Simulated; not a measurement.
## AlCu3: single-point calculation (part 1 of 2)

The run: single-point calculation of AlCu3 (Fm-3m, 16 atoms in the cell). Method and program: DFT r2SCAN, scalar-relativistic, plane waves, PAW, no spin polarisation.

The structure derives from a Materials Project entry. It belongs to a series of runs on one base structure; here: the relaxed cell repeated 4 times.

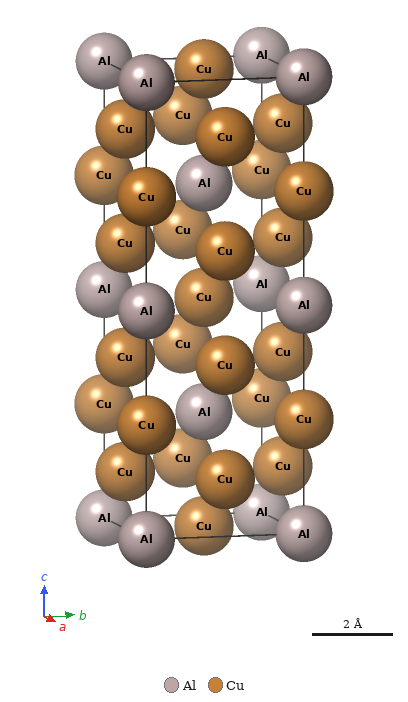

Figure 1. The structure (spheres-only view of the cell of the calculation, seen slightly off an axis). An atom can appear more than once, as a periodic image.

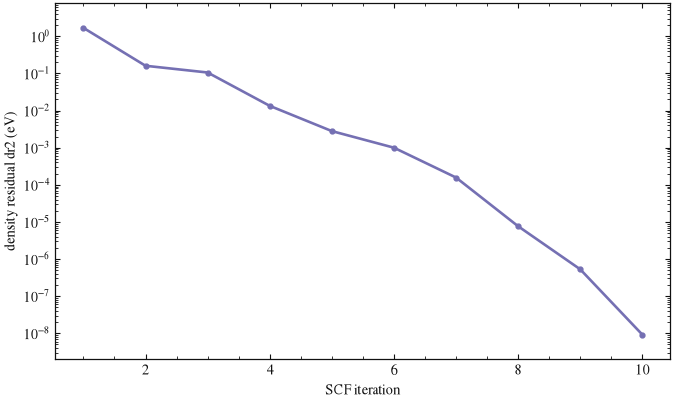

Figure 2. Convergence of the self-consistent field: density residual dr2 against the SCF iteration. The residual falls at every step.

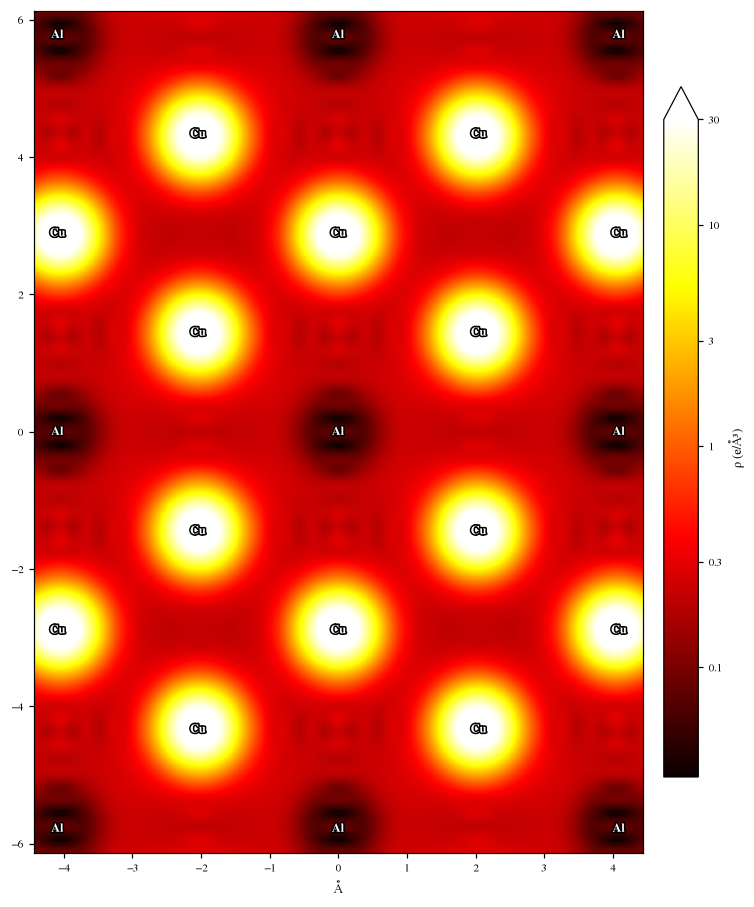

Figure 3. Valence electron density on the (010) plane of the calculation cell. The section cuts through Al and Cu sites. Al–Cu (2.50 Å): ρ is about 0.28 e/Å³ halfway. Cu–Cu (2.50 Å): ρ at the midpoint is about 0.29 e/Å³. Away from the nuclei the density in this plane falls to 0.18 e/Å³ at its lowest. In a PAW calculation such maps are meaningful between the atoms, not at the nuclei.

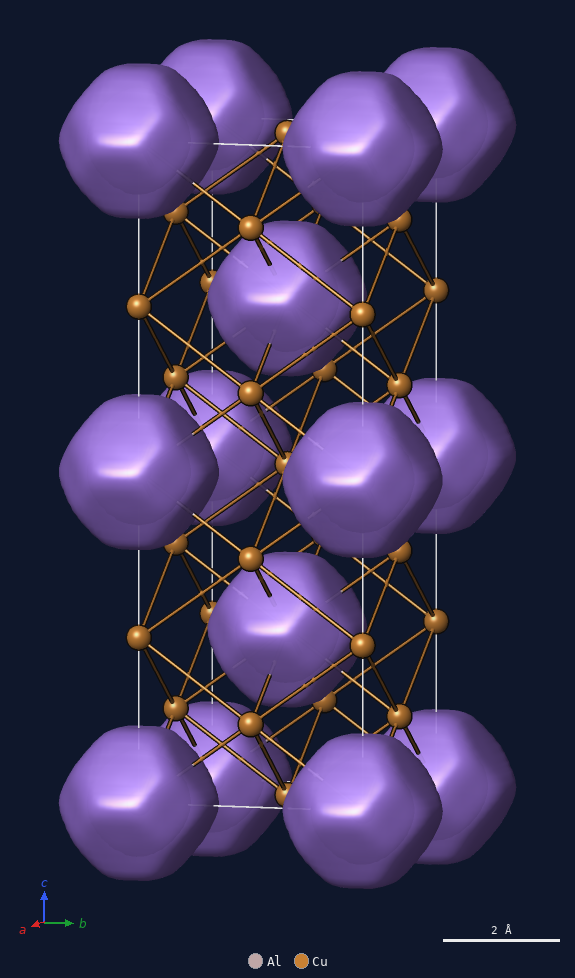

Figure 4. Isosurface of the electron localisation function at 0.45 (purple), seen slightly off an axis. Core shells and regions of very low density are left out. Sticks mark near contacts. The outline is the calculation cell. Values along the shortest contacts: Al–Cu (2.50 Å): the ELF is about 0.40 at the midpoint (nearly free electrons, as in a simple metal). Cu–Cu (2.50 Å): the ELF is about 0.20 at the midpoint (no localised pair between them).

The input that produced these results follows, with the program's output.

Input:
```yaml
crystal:
  lattice:
    - [-2.8906715113, -2.8906715113, 0.0]
    - [2.8906715113, -2.8906715113, 0.0]
    - [0.0, 0.0, 11.5626860451]
  atoms:
    - { symbol: Al, position: [1.0, 1.0, 0.0] }
    - { symbol: Al, position: [0.5, 0.5, 0.25] }
    - { symbol: Al, position: [0.0, 0.0, 0.5] }
    - { symbol: Al, position: [0.5, 0.5, 0.75] }
    - { symbol: Cu, position: [0.0, 0.0, 0.25] }
    - { symbol: Cu, position: [0.5, 0.5, 0.5] }
    - { symbol: Cu, position: [0.0, 0.0, 0.75] }
    - { symbol: Cu, position: [0.5, 0.5, 0.0] }
    - { symbol: Cu, position: [0.5, 0.0, 0.125] }
    - { symbol: Cu, position: [0.0, 0.5, 0.375] }
    - { symbol: Cu, position: [0.5, 0.0, 0.625] }
    - { symbol: Cu, position: [0.0, 0.5, 0.875] }
    - { symbol: Cu, position: [0.5, 0.0, 0.375] }
    - { symbol: Cu, position: [0.0, 0.5, 0.625] }
    - { symbol: Cu, position: [0.5, 0.0, 0.875] }
    - { symbol: Cu, position: [0.0, 0.5, 0.125] }
basis:
  ecutwfc: 500
kpoints:
  mp_grid: { grid: [11, 11, 4] }
hamiltonian:
  xc: r2scan
scf:
  occupations: { method: gaussian, width: 0.15 }
output:
  forces: true
  stress: true
  eigenvalues: true
  write_density: true
  write_potential: true
  elf: true
  volumetric_format: npy
```

Command:
```bash
dft run input.yaml --threads 2 --pin off --max-ram 5120MiB --backend cpu --events-out ev --progress --plain --runs-dir out
```

Log:
```
Engine: dft, x86_64-unknown-linux-gnu
Pseudopotentials: kind: paw
Pseudopotential: Al, paw, valence charge 3, recommended cutoff 500 eV (meta_gga), Al.paw
Pseudopotential: Cu, paw, valence charge 19, recommended cutoff 500 eV (meta_gga), Cu.paw
Functional definition: r2SCAN
  parameter k0 = 0.174
  parameter k1 = 0.065
  parameter a1 = 4.9479
  exchange = r2scan_x(k0 = k0, k1 = k1, a1 = a1)
  correlation = r2scan_c
Crystal: 16 atoms, lattice volume = 193.235 Å³
Basis set: ecut = 500 eV, 4963 PW (Γ), exchange–correlation on 120×120×360 points (64 copies of the dense FFT grid, shifted against one another)
Bands: 144, of which v1, the nominal top of the filled ones, is band 120 counted from 1 (119 counted from 0)
Symmetry: 64 space group operations
Space group: Fm-3m (ITA 225), of the structure as read, at distance tolerance 5.8e-5 Å
k-points: 63 of 484
Non-local potential: Al, projectors of the file, l = 0: 2, l = 1: 2, l = 2: 1
Non-local potential: Cu, projectors of the file, l = 0: 3, l = 1: 2, l = 2: 3, l = 3: 1
PAW form: soft (Blöchl's): semilocal exchange-correlation on the pseudo side does not see the compensation charge
PAW frozen core: Al, regenerated for the run's functional (the file was generated under x = pbe(κ = 0.804, μ = 0.2195149727645171), c = pbe(β = 0.06672455060314922))
PAW frozen core: Cu, regenerated for the run's functional (the file was generated under x = pbe(κ = 0.804, μ = 0.2195149727645171), c = pbe(β = 0.06672455060314922))
PAW one-centre angular grid: Al, 302 points (default); XC on 160 Gauss nodes
PAW one-centre angular grid: Cu, 590 points (default); XC on 160 Gauss nodes
Initial density: superposition of atomic densities (neutral atoms: chi_scale 0, normalization atom), corrected by the library's trained network
Initial wavefunctions: pseudopotential atomic-orbital guess
Functional: x = r2scan, c = r2scan; τ floored in thin density (d = 2e-4 eV/Å³)
SCF iter   1: F=—  HF=-81739.708365 eV  |F-HF|=—  |Δ(HF+E_count)|=         —  Δρ=3.80e-2  dr2=1.69e0  dr2_τ=3.03e-2  ethr=1.77e-3  ⟨swp⟩=5.0  Hψ=32525  notcnv=0  defer=76
preconditioner: auto → Kerker (q_TF=auto, 2.829 Å⁻¹)  [metal: Δε(μ)=0.029 eV  Ē_g=9.464 eV  σ=0.150 eV  W_gap=0.11  n_scr=74 (ndim 8)  ℏωp=32.1 eV  f_vac=0.000  D(μ)=3.21/eV (n_scr^D=18)]
SCF iter   2: F=—  HF=-81739.605759 eV  |F-HF|=—  |Δ(HF+E_count)|=   1.03e-1  Δρ=1.43e-2  dr2=1.61e-1  dr2_τ=1.45e-2  ethr=7.04e-4  ⟨swp⟩=2.0  Hψ=15050  notcnv=0  defer=1065
SCF iter   3: F=—  HF=-81739.476352 eV  |F-HF|=—  |Δ(HF+E_count)|=   1.29e-1  Δρ=7.98e-3  dr2=1.06e-1  dr2_τ=4.52e-4  ethr=6.72e-5  ⟨swp⟩=2.1  Hψ=15701  notcnv=0  defer=1065
SCF iter   4: F=—  HF=-81739.450564 eV  |F-HF|=—  |Δ(HF+E_count)|=   2.58e-2  Δρ=3.03e-3  dr2=1.34e-2  dr2_τ=1.23e-4  ethr=4.42e-5  ⟨swp⟩=1.3  Hψ=10533  notcnv=0  defer=1060
SCF iter   5: F=—  HF=-81739.448380 eV  |F-HF|=—  |Δ(HF+E_count)|=   2.18e-3  Δρ=1.50e-3  dr2=2.80e-3  dr2_τ=3.69e-5  ethr=5.57e-6  ⟨swp⟩=2.0  Hψ=12198  notcnv=0  defer=1060
SCF iter   6: F=—  HF=-81739.449831 eV  |F-HF|=—  |Δ(HF+E_count)|=   1.45e-3  Δρ=7.41e-4  dr2=1.00e-3  dr2_τ=9.99e-6  ethr=1.17e-6  ⟨swp⟩=2.0  Hψ=10765  notcnv=0  defer=1060
SCF iter   7: F=—  HF=-81739.450080 eV  |F-HF|=—  |Δ(HF+E_count)|=   2.49e-4  Δρ=2.59e-4  dr2=1.57e-4  dr2_τ=9.57e-7  ethr=4.17e-7  ⟨swp⟩=2.0  Hψ=12537  notcnv=0  defer=1060
SCF iter   8: F=—  HF=-81739.450020 eV  |F-HF|=—  |Δ(HF+E_count)|=   6.02e-5  Δρ=6.27e-5  dr2=7.65e-6  dr2_τ=4.79e-8  ethr=6.53e-8  ⟨swp⟩=2.0  Hψ=12537  notcnv=0  defer=1060
SCF iter   9: F=—  HF=-81739.449984 eV  |F-HF|=—  |Δ(HF+E_count)|=   3.61e-5  Δρ=2.09e-5  dr2=5.29e-7  dr2_τ=2.19e-9  ethr=3.19e-9  ⟨swp⟩=2.0  Hψ=12537  notcnv=0  defer=1060
SCF iter  10: F=-81739.449984 eV  HF=-81739.449984 eV  |F-HF|=2.52e-8  |Δ(HF+E_count)|=   2.48e-8  Δρ=2.01e-6  dr2=9.20e-9  dr2_τ=5.66e-10  ethr=4.17e-11  ⟨swp⟩=11.6  Hψ=59732  notcnv=0
SCF 1 converged in 10 iterations: F = -81739.449984 eV  dr2 = 9.20e-9
  greatest PAW one-centre occupation: 1.000 electrons in one spin orbital (limit 2), on the Cu atom at site 7 (counted from 0), in its partial waves of l = 0
SCF converged after 10 iterations
Free energy (F): -81739.449984 eV
Harris-Foulkes:  -81739.449984 eV  (|F-HF|=2.52e-8)
Internal energy: -81739.412072 eV  (E = F + TS)
E sigma→0 (E₀):  -81739.431028 eV
Entropy (-TS):   -0.037912 eV (-2.370 meV/atom)
Fermi energy:    15.225810 eV
--- Per-component energies (eV) ---
  E_band       = -4945.390464
  E_kinetic    = 3696.957127
  E_local      = -55725.140940  (includes V_loc(G=0)·N_el)
  E_nonlocal   = 4769.653469
  E_hartree    = 24860.552004
  E_xc         = -1160.004936
  E_vxc        = -1634.756376  (∫ρ·V_xc dr)
  E_paw        = -22019.833598  (= ΣΔE_a)
  E_vpaw       = -5888.458965  (= ΣTr[D̂ρ^β])
  E_aug_tail   = 0.001724  (compensation charges beyond the density's cutoff)
  E_vtau       = 115.256872  (kinetic-family band-sum trace: ∫τ·v_τ [+ j·A + Jᵃ·Aᵃ] dr)
  E_ewald      = -36157.743194
  E_core_change = -3.853728  (= ΣΔE_core)
  E_smearing   = -0.037912  (= −TS)
  E_closure    = 0.000000  (closes the sum)
  Σ components = -81739.449984   (vs F -81739.449984, Δ=0.00e0)
--- Forces (eV/Å), atoms counted from 1 ---
  atom   1  Al     0.00000000     0.00000000     0.00000000
  atom   2  Al     0.00000000     0.00000000    -0.00000000
  atom   3  Al     0.00000000     0.00000000     0.00000000
  atom   4  Al     0.00000000     0.00000000    -0.00000000
  atom   5  Cu     0.00000000     0.00000000     0.00000000
  atom   6  Cu     0.00000000     0.00000000    -0.00000000
  atom   7  Cu     0.00000000     0.00000000     0.00000000
  atom   8  Cu     0.00000000     0.00000000     0.00000000
  atom   9  Cu     0.00000000     0.00000000    -0.00000000
  atom  10  Cu     0.00000000     0.00000000    -0.00000000
  atom  11  Cu     0.00000000     0.00000000    -0.00000000
  atom  12  Cu     0.00000000     0.00000000    -0.00000000
  atom  13  Cu    -0.00000000    -0.00000000     0.00000000
  atom  14  Cu    -0.00000000     0.00000000     0.00000000
  atom  15  Cu    -0.00000000     0.00000000     0.00000000
  atom  16  Cu    -0.00000000     0.00000000     0.00000000
  max |Σ_I F_I| component: 1.04e-17 eV/Å
```

The r2SCAN single point behind this (16 atoms in its input) took 3.6 min of wall time on 2 threads of Intel Xeon at 2.5 GHz (Skylake/Cascade Lake), with a peak memory of 1.9 GiB. The host was shared with other jobs. The program was a development build.
